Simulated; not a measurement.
## Si$_{18}$NO$_{35}$: field-gradient calculation (part 1 of 3)

The run: field-gradient calculation of Si$_{18}$NO$_{35}$ (defect cell, 54 atoms in the cell). Method and program: DFT, RPBE, plane waves, PAW, spin-polarised.

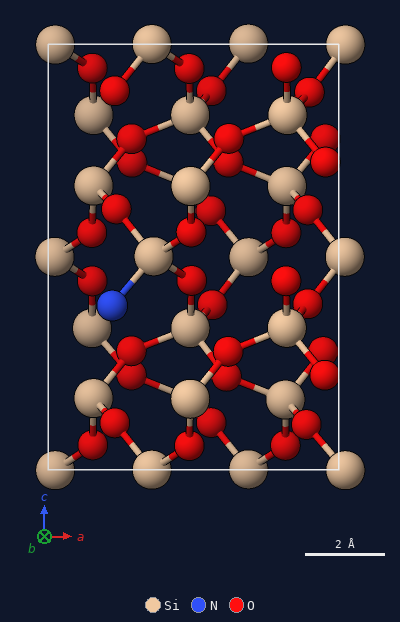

Fig. 1: The structure as given in the input (ball-and-stick view of the cell of the calculation, along the b axis). An atom can appear more than once, as a periodic image. Near neighbours in the periodic cell (some may lie outside the picture): Si has 1 N at 1.71 Å and 3 O at 1.62 to 1.63 Å; Si has 4 O at 1.62 to 1.63 Å; N has 2 Si at 1.71 Å; O has 2 Si at 1.62 to 1.63 Å.

Key numbers:

```tsv
quantity	value
outcome	converged
electrons treated	287
free energy	−31865.0861 eV
Fermi energy	4.066 eV
net moment of the cell	1.00 μB
integrated absolute moment	1.08 μB
pressure	5.92 GPa
field gradient V_zz (10²¹ V/m²)	Si −1.86, Si 0.72, Si −0.60, Si 0.64, Si 0.65, Si 0.72, Si 0.72, Si 0.66 (the first 8 of 54 sites)
largest force (length of the vector)	0.143 eV/Å
hardware	4 threads of Arm Neoverse V2, 24 GiB of memory available, shared host
wall time	2.7 min (CPU time 11 min)
peak memory	3.7 GiB
```

Settings chosen away from the usual ones: hamiltonian.xc = "rpbe", scf.occupations.method = "fermi_dirac", scf.occupations.width = 0.1.

Input:
```yaml
crystal:
  lattice:
    - [7.37454, 4.2576926541, 0.0]
    - [-7.37454, 4.2576926541, 0.0]
    - [0.0, 0.0, 10.8168]
  atoms:
    - { symbol: Si, position: [0.1504370299, 0.8409838382, 0.3328942802] }
    - { symbol: Si, position: [0.15585664, 0.845030756, 0.8335415365] }
    - { symbol: Si, position: [0.4889173368, 0.5116736173, 0.3330147151] }
    - { symbol: Si, position: [0.4885866949, 0.5124784118, 0.8336320268] }
    - { symbol: Si, position: [0.821688778, 0.1777711993, 0.3335843909] }
    - { symbol: Si, position: [0.8238841876, 0.1756146285, 0.8336884993] }
    - { symbol: Si, position: [0.1553636051, 0.3109994061, 0.1684697445] }
    - { symbol: Si, position: [0.1556456821, 0.3106249379, 0.6677502742] }
    - { symbol: Si, position: [0.4887430511, 0.9787002862, 0.1669971003] }
    - { symbol: Si, position: [0.4900374148, 0.978023799, 0.6669049688] }
    - { symbol: Si, position: [0.8167169189, 0.6367383155, 0.1650522691] }
    - { symbol: Si, position: [0.8220637562, 0.6447445689, 0.6668986083] }
    - { symbol: Si, position: [0.3563152853, 0.1790231844, 0.0002753051] }
    - { symbol: Si, position: [0.3626347413, 0.184194166, 0.5016594385] }
    - { symbol: Si, position: [0.6893333657, 0.8445398597, 0.0012555994] }
    - { symbol: Si, position: [0.6898673281, 0.8450686915, 0.4995504546] }
    - { symbol: Si, position: [0.023307391, 0.5102466746, -0.0009159122] }
    - { symbol: Si, position: [0.0214261467, 0.5101731392, 0.5005907951] }
    - { symbol: "N", position: [0.21975658, 0.0548410118, 0.3859044175], spin: 1.0 }
    - { symbol: O, position: [0.2280978736, 0.0459942027, 0.8905278388] }
    - { symbol: O, position: [0.5646893571, 0.7145052843, 0.3876967575] }
    - { symbol: O, position: [0.5613023399, 0.7134926712, 0.8906084467] }
    - { symbol: O, position: [0.8939287009, 0.3788425723, 0.3900750362] }
    - { symbol: O, position: [0.8995376015, 0.3787245806, 0.8873333747] }
    - { symbol: O, position: [0.2862366475, 0.8516101874, 0.2227881412] }
    - { symbol: O, position: [0.287863264, 0.8505787251, 0.7226684744] }
    - { symbol: O, position: [0.613848543, 0.509748053, 0.2196722398] }
    - { symbol: O, position: [0.6202127512, 0.5172262137, 0.7228967355] }
    - { symbol: O, position: [0.9523862921, 0.1822795255, 0.2224032176] }
    - { symbol: O, position: [0.9547603605, 0.1775445865, 0.7232309567] }
    - { symbol: O, position: [0.4855116352, 0.1069796215, 0.0568676808] }
    - { symbol: O, position: [0.4918094347, 0.1118461545, 0.558795474] }
    - { symbol: O, position: [0.8167267394, 0.7703751394, 0.0574909948] }
    - { symbol: O, position: [0.8191351155, 0.7735887228, 0.5568170711] }
    - { symbol: O, position: [0.1527928842, 0.4407555119, 0.0585490642] }
    - { symbol: O, position: [0.1495579025, 0.437031352, 0.5573970995] }
    - { symbol: O, position: [0.2287773833, 0.183969765, 0.1102890724] }
    - { symbol: O, position: [0.2341332354, 0.1856436332, 0.6128881609] }
    - { symbol: O, position: [0.5608963318, 0.8494773459, 0.1109360152] }
    - { symbol: O, position: [0.5596111436, 0.8475964311, 0.6087530479] }
    - { symbol: O, position: [0.8888294735, 0.509126214, 0.1064030334] }
    - { symbol: O, position: [0.8938655277, 0.5152969081, 0.6106405202] }
    - { symbol: O, position: [0.2859493436, 0.4388894292, 0.2795500272] }
    - { symbol: O, position: [0.2866709898, 0.4398759636, 0.7779902312] }
    - { symbol: O, position: [0.6193849473, 0.1049097355, 0.2782989665] }
    - { symbol: O, position: [0.6218670317, 0.1018076127, 0.7786024803] }
    - { symbol: O, position: [0.9466830284, 0.7570182682, 0.2779281183] }
    - { symbol: O, position: [0.9542480061, 0.7719233691, 0.7773366671] }
    - { symbol: O, position: [0.4936973785, 0.3857242872, 0.4449410824] }
    - { symbol: O, position: [0.4852056715, 0.3797484036, 0.9430036169] }
    - { symbol: O, position: [0.8188400834, 0.0467677786, 0.4440336118] }
    - { symbol: O, position: [0.8200928906, 0.0457641831, 0.9453402253] }
    - { symbol: O, position: [0.1508873703, 0.7112907271, 0.4438517825] }
    - { symbol: O, position: [0.1513807873, 0.7125763483, 0.943740079] }
magnetization:
  spin_polarized: true
kpoints:
  mp_grid: { grid: [3, 3, 2] }
scf:
  occupations: { method: fermi_dirac, width: 0.1 }
hamiltonian:
  xc: rpbe
  pseudopotentials: { kind: paw }
output:
  forces: true
  stress: true
  populations: true
  efg:
    quadrupole_moments_barn: { "N": 0.02044, O: -0.02558 }
    contact_densities: true
```

Run as:
```bash
dft run input.yaml --threads 4 --pin off --max-ram 10240MiB --backend cpu --events-out ev --progress --plain --runs-dir out
```

Log:
```
Engine: dft, aarch64-unknown-linux-gnu
Pseudopotentials: kind: paw
Pseudopotential: Si, paw, valence charge 4, recommended cutoff 420 eV (normal), Si.paw
Pseudopotential: N, paw, valence charge 5, recommended cutoff 420 eV (normal), N.paw
Pseudopotential: O, paw, valence charge 6, recommended cutoff 420 eV (normal), O.paw
Functional definition: RPBE
  parameter kappa = 0.804
  parameter beta = 0.06672455060314922
  exchange = rpbe_x(kappa = kappa, mu = beta*pi^2/3)
  correlation = pbe_c(beta = beta)
Crystal: 54 atoms, lattice volume = 679.263 Å³
Basis set: ecut = 420 eV, 13303 PW (Γ), exchange–correlation on 120×120×150 points (8 copies of the dense FFT grid, shifted against one another)
Bands: 198, of which v1, the nominal top of the filled ones, is band 144 counted from 1 (143 counted from 0)
Symmetry: 1 space group operations
Space group: P1 (ITA 1), of the structure as read, at distance tolerance 8.8e-5 Å
Magnetic group: BNS 1.1 (UNI 1), of the structure as read, at distance tolerance 8.8e-5 Å
k-points: 10 of 18 (time reversal used)
Non-local potential: Si, projectors of the file, l = 0: 2, l = 1: 2, l = 2: 2
Non-local potential: N, projectors of the file, l = 0: 2, l = 1: 2, l = 2: 1
Non-local potential: O, projectors of the file, l = 0: 2, l = 1: 2, l = 2: 1
PAW form: soft (Blöchl's): semilocal exchange-correlation on the pseudo side does not see the compensation charge
PAW frozen core: Si, regenerated for the run's functional, and the local potential with it (the file was generated under x = pbe(κ = 0.804, μ = 0.2195149727645171), c = pbe(β = 0.06672455060314922))
PAW frozen core: N, regenerated for the run's functional, and the local potential with it (the file was generated under x = pbe(κ = 0.804, μ = 0.2195149727645171), c = pbe(β = 0.06672455060314922))
PAW frozen core: O, regenerated for the run's functional, and the local potential with it (the file was generated under x = pbe(κ = 0.804, μ = 0.2195149727645171), c = pbe(β = 0.06672455060314922))
PAW one-centre angular grid: Si, 110 points (default); XC on 64 Gauss nodes
PAW one-centre angular grid: N, 110 points (default); XC on 64 Gauss nodes
PAW one-centre angular grid: O, 110 points (default); XC on 64 Gauss nodes
Initial density: superposition of atomic densities (chi_scale 0.1, normalization cell, long waves kept (reshape's long-wave potential 0.25 eV rms))
Starting moments: Σ|m| = 1 μB on 1 of 54 sites
Initial wavefunctions: pseudopotential atomic-orbital guess
Functional: x = rpbe, c = pbe(β = 0.06672455060314922)
SCF iter   1: F=—  HF=-31893.917576 eV  |F-HF|=—  |Δ(HF+E_count)|=         —  Δρ=6.68e-2 (↑6.32e-2 ↓6.68e-2)  dr2=1.11e2  dr2_m=3.21e-1  M=0.236 μB ∫|m|=0.357 μB  β_m=0.30  ethr=3.10e-3  ⟨swp⟩=6.8  Hψ=18122  notcnv=0  defer=144
preconditioner: auto → Resta (q_TF=auto, 2.363 Å⁻¹)  ε∞=2.8  [insulator: Δε(μ)=7.049 eV  Ē_g=17.959 eV  σ=0.100 eV  W_gap=0.72  n_scr=158 (ndim 8)  ℏωp=24.1 eV  f_vac=0.002  D(μ)=8.87/eV (n_scr^D=40)  ε∞_Penn≈2.8]
spin=Collinear: Resta preconditioning applied to the charge; magnetization (m = ρ↑ − ρ↓) channel mixes plain (no charge-response kernel on spin).
SCF iter   2: F=—  HF=-31868.922539 eV  |F-HF|=—  |Δ(HF+E_count)|=    2.50e1  Δρ=3.19e-2 (↑3.07e-2 ↓3.19e-2)  dr2=2.38e1  dr2_m=1.67e-1  M=0.988 μB ∫|m|=1.014 μB  β_m=1.00  ethr=3.10e-3  ⟨swp⟩=3.0  Hψ=7666  notcnv=0  defer=942
spin-set hold released at iteration 2 (site moments show no strong build): the magnetisation degrees of freedom join the quasi-Newton model from the next iteration; the mixer history was kept
SCF iter   3: F=—  HF=-31864.431684 eV  |F-HF|=—  |Δ(HF+E_count)|=    4.49e0  Δρ=1.68e-2 (↑1.63e-2 ↓1.68e-2)  dr2=3.43e0  dr2_m=1.03e-2  M=0.999 μB ∫|m|=1.061 μB  β_m=0.30  ethr=3.10e-3  ⟨swp⟩=2.1  Hψ=7253  notcnv=0  defer=942
SCF iter   4: F=—  HF=-31864.646958 eV  |F-HF|=—  |Δ(HF+E_count)|=   2.15e-1  Δρ=1.00e-2 (↑1.00e-2 ↓9.89e-3)  dr2=1.20e0  dr2_m=1.49e-3  M=1.000 μB ∫|m|=1.093 μB  β_m=0.47  ethr=1.19e-3  ⟨swp⟩=2.0  Hψ=4246  notcnv=0  defer=942
SCF iter   5: F=—  HF=-31864.998240 eV  |F-HF|=—  |Δ(HF+E_count)|=   3.51e-1  Δρ=1.80e-3 (↑1.63e-3 ↓1.80e-3)  dr2=2.78e-2  dr2_m=1.10e-2  M=1.000 μB ∫|m|=1.100 μB  β_m=0.73  ethr=4.19e-4  ⟨swp⟩=2.0  Hψ=6107  notcnv=0  defer=942
SCF iter   6: F=—  HF=-31865.079970 eV  |F-HF|=—  |Δ(HF+E_count)|=   8.17e-2  Δρ=8.41e-4 (↑6.50e-4 ↓8.41e-4)  dr2=8.53e-3  dr2_m=8.09e-4  M=1.000 μB ∫|m|=1.083 μB  β_m=0.69  ethr=9.68e-6  ⟨swp⟩=2.0  Hψ=6799  notcnv=0  defer=942
SCF iter   7: F=—  HF=-31865.086360 eV  |F-HF|=—  |Δ(HF+E_count)|=   6.39e-3  Δρ=3.26e-4 (↑1.54e-4 ↓3.26e-4)  dr2=1.69e-3  dr2_m=1.03e-4  M=1.000 μB ∫|m|=1.079 μB  β_m=0.71  ethr=2.97e-6  ⟨swp⟩=2.0  Hψ=5782  notcnv=0  defer=942
SCF iter   8: F=—  HF=-31865.087130 eV  |F-HF|=—  |Δ(HF+E_count)|=   7.70e-4  Δρ=1.47e-4 (↑6.49e-5 ↓1.47e-4)  dr2=4.40e-4  dr2_m=2.36e-5  M=1.000 μB ∫|m|=1.078 μB  β_m=0.85  ethr=5.89e-7  ⟨swp⟩=2.0  Hψ=5188  notcnv=0  defer=942
SCF iter   9: F=—  HF=-31865.087307 eV  |F-HF|=—  |Δ(HF+E_count)|=   1.77e-4  Δρ=5.51e-5 (↑3.40e-5 ↓5.51e-5)  dr2=5.78e-5  dr2_m=3.48e-6  M=1.000 μB ∫|m|=1.078 μB  β_m=0.81  ethr=1.53e-7  ⟨swp⟩=2.4  Hψ=5206  notcnv=0  defer=942
SCF iter  10: F=—  HF=-31865.086095 eV  |F-HF|=—  |Δ(HF+E_count)|=   1.21e-3  Δρ=2.29e-5 (↑2.29e-5 ↓2.09e-5)  dr2=8.38e-6  dr2_m=3.82e-7  M=1.000 μB ∫|m|=1.077 μB  β_m=0.78  ethr=2.01e-8  ⟨swp⟩=2.7  Hψ=5716  notcnv=0  defer=942
SCF iter  11: F=—  HF=-31865.086095 eV  |F-HF|=—  |Δ(HF+E_count)|=   8.62e-7  Δρ=4.12e-6 (↑3.75e-6 ↓4.12e-6)  dr2=2.84e-7  dr2_m=3.06e-8  M=1.000 μB ∫|m|=1.077 μB  β_m=0.86  ethr=2.92e-9  ⟨swp⟩=2.0  Hψ=5242  notcnv=0  defer=942
SCF iter  12: F=—  HF=-31865.086095 eV  |F-HF|=—  |Δ(HF+E_count)|=   1.73e-7  Δρ=2.49e-6 (↑2.49e-6 ↓2.35e-6)  dr2=1.10e-7  dr2_m=2.17e-9  M=1.000 μB ∫|m|=1.077 μB  β_m=0.73  ethr=3.48e-11  ⟨swp⟩=14.5  Hψ=24451  notcnv=0
SCF iter  13: F=-31865.086095 eV  HF=-31865.086095 eV  |F-HF|=4.75e-9  |Δ(HF+E_count)|=   1.23e-8  Δρ=7.28e-7 (↑5.54e-7 ↓7.28e-7)  dr2=6.55e-9  dr2_m=7.00e-10  M=1.000 μB ∫|m|=1.077 μB  ethr=3.48e-11  ⟨swp⟩=4.0  Hψ=10626  notcnv=0
SCF 1 converged in 13 iterations: F = -31865.086095 eV  dr2 = 6.55e-9
  greatest PAW one-centre occupation: 0.866 electrons in one spin orbital (limit 2), on the O atom at site 37 (counted from 0), in its partial waves of l = 0
```

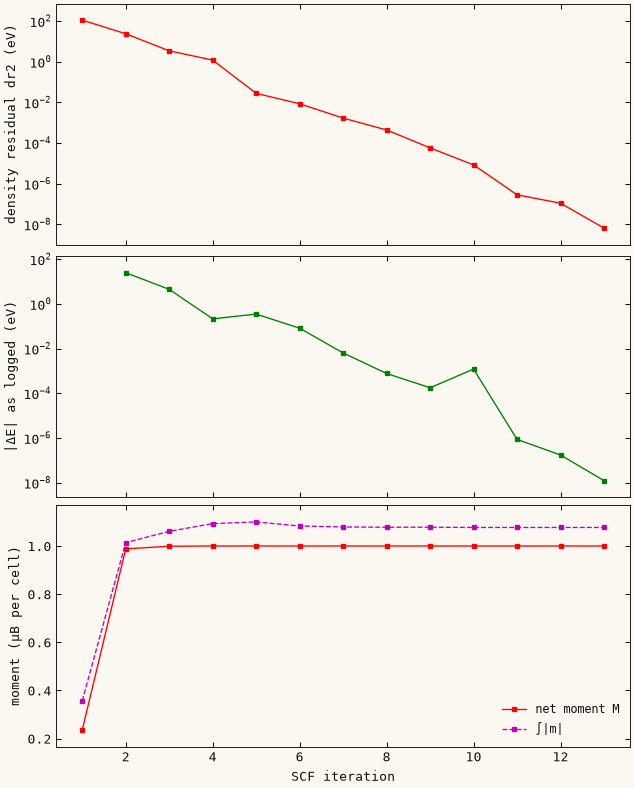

Fig. 2: Convergence of the self-consistent field: density residual dr2, size of the energy change and magnetic moment against the SCF iteration. The residual falls at every step. The net moment goes from 0.2 to 1.0 μB per cell.

```
SCF converged after 13 iterations
Magnetization: 0.9997 μB (143.9999 up, 143.0001 down)
Absolute magnetization: 1.0787 μB (∫|ρ↑−ρ↓|, with the PAW one-centre terms)
Spin contamination: 0.0031 ħ² per cell (⟨S²⟩ above its minimum at these occupations)
Per-site moments (μB) at R_I (Å): [(-0.001307782871370849, 0.6695403880569546), (3.4283606734360695e-6, 0.6694905543126793), (-4.4863695496058064e-5, 0.6695440253115735), (-1.7749123949434003e-6, 0.6693831324120327), (-4.431779797706424e-6, 0.6689827325104126), (-2.3875549989569882e-6, 0.668727384068034), (-3.148627935901425e-7, 0.6693664510973062), (0.00022426917149101502, 0.6692225100500482), (2.232445643373985e-5, 0.6692370891024302), (2.6487233237521523e-5, 0.6698665514113757), (0.00020041950605248957, 0.6686655975320333), (1.1598444414983356e-6, 0.6693656084996232), (6.9606528507183305e-6, 0.6694643253087154), (-0.0017007615564811557, 0.6713878077483142), (3.0486011344861332e-5, 0.6690585346998394), (1.0489025665483923e-5, 0.6690185638752043), (5.662528842309892e-6, 0.6692334740276901), (-2.0018279346380887e-5, 0.6696651332091096), (0.5137519837365, 0.7047101219828616), (0.00015129169707122484, 0.6694905543126793), (0.001104680168075461, 0.6695888688609613), (0.00010747018109968854, 0.6693831324120327), (0.00029604052542064847, 0.6689827325104126), (5.3172069220908836e-5, 0.6688211516861735), (0.03394204631747338, 0.6705900286871466), (6.0286407567243286e-5, 0.6698665514113757), (-1.3867651927117589e-5, 0.669549526611373), (0.00018048733970773027, 0.669468830603881), (3.688748885025383e-5, 0.6695618647192169), (6.65031874597028e-5, 0.6692225100500482), (1.2530879643468697e-5, 0.6697695887841675), (0.0029457824051481074, 0.6713870326192665), (9.88889781876487e-5, 0.6690585346998394), (0.0016485780620140555, 0.6697119126298948), (0.00023368195053226126, 0.6692334740276901), (0.00020648481046896394, 0.6696651332091096), (0.003156595703790455, 0.6693664510973062), (0.03236059564910414, 0.6705906189936386), (0.0006530830865345082, 0.6692370891024302), (8.674572667028423e-5, 0.6700010237669021), (0.0003339790529452499, 0.6686655975320333), (0.0002952455075727577, 0.6693656084996232), (-7.726132781817388e-5, 0.6695440253115735), (0.003014338443863752, 0.6699501663581293), (0.001321225890345391, 0.6704122686515317), (0.00013301520258334967, 0.668727384068034), (0.005270743005907438, 0.6690977288816253), (2.4215643188293954e-7, 0.6696902321469114), (0.021672520042591077, 0.6717197506420749), (0.00012080948731164088, 0.6694643253087154), (0.0014226150029509187, 0.6690185638752043), (6.90922136345557e-5, 0.6694438588856455), (0.011186905597176463, 0.6698491817677182), (0.00017657433985586267, 0.6698785348193502)]
Free energy (F): -31865.086095 eV
Harris-Foulkes:  -31865.086095 eV  (|F-HF|=4.75e-9)
Internal energy: -31865.081083 eV  (E = F + TS)
E sigma→0 (E₀):  -31865.083589 eV
Entropy (-TS):   -0.005012 eV (-0.093 meV/atom)
Fermi energy:    4.065864 eV
--- Per-component energies (eV) ---
  E_band       = -1148.000204
  E_kinetic    = 7208.597476
  E_local      = -17227.602016  (includes V_loc(G=0)·N_el)
  E_nonlocal   = 2117.724441
  E_hartree    = 6172.156730
  E_xc         = -3683.096334
  E_vxc        = -4259.266209  (∫ρ·V_xc dr)
  E_paw        = -15028.548539  (= ΣΔE_a)
  E_vpaw       = -1331.858316  (= ΣTr[D̂ρ^β])
  E_aug_tail   = 0.089819  (compensation charges beyond the density's cutoff)
  E_ewald      = -11423.221127
  E_core_change = -1.181533  (= ΣΔE_core)
  E_smearing   = -0.005012  (= −TS)
  E_closure    = 0.000000  (closes the sum)
  Σ components = -31865.086095   (vs F -31865.086095, Δ=0.00e0)
```
